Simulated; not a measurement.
# Neighbours in CsPO₃, shell by shell

CsPO₃, monoclinic, space group P2₁/c (No. 14), a = 6.780 Å, b = 4.330 Å, c = 13.727 Å and β = 113.7°. The picture shows the structure after relaxing cell and atoms with PBEsol.

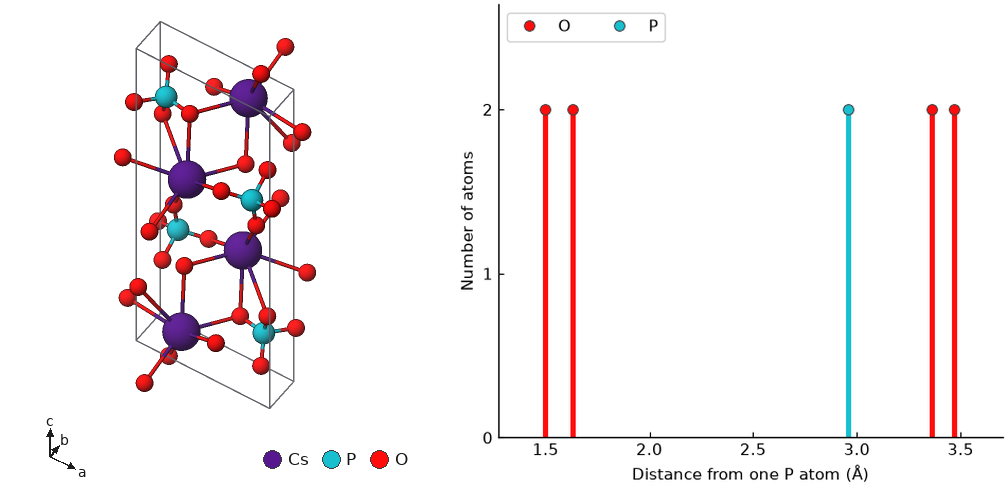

Counting outward from one P, the atoms come in shells: 2 O at 1.50 Å, 2 O at 1.63 Å, 2 P at 2.96 Å and 2 O at 3.36 Å. A pair distribution function has its peaks at these distances, each broadened by the atoms' motion. The nearest other P atoms lie 2.96 Å away, 1.98 times as far as the first shell.

| distance (Å) | element | atoms |
| --- | --- | --- |
| 1.497 | O | 2 |
| 1.629 | O | 2 |
| 2.958 | P | 2 |
| 3.362 | O | 2 |
| 3.468 | O | 2 |

The run says nothing on whether this crystal structure is the stable one.

Cost of the run (cell relaxation, PBEsol, CsPO3, 20 atoms, k-mesh 5×6×2, cutoff 420 eV): 89 s of wall time on 4 threads of Intel Xeon Platinum 8488C (Sapphire Rapids), shared host.
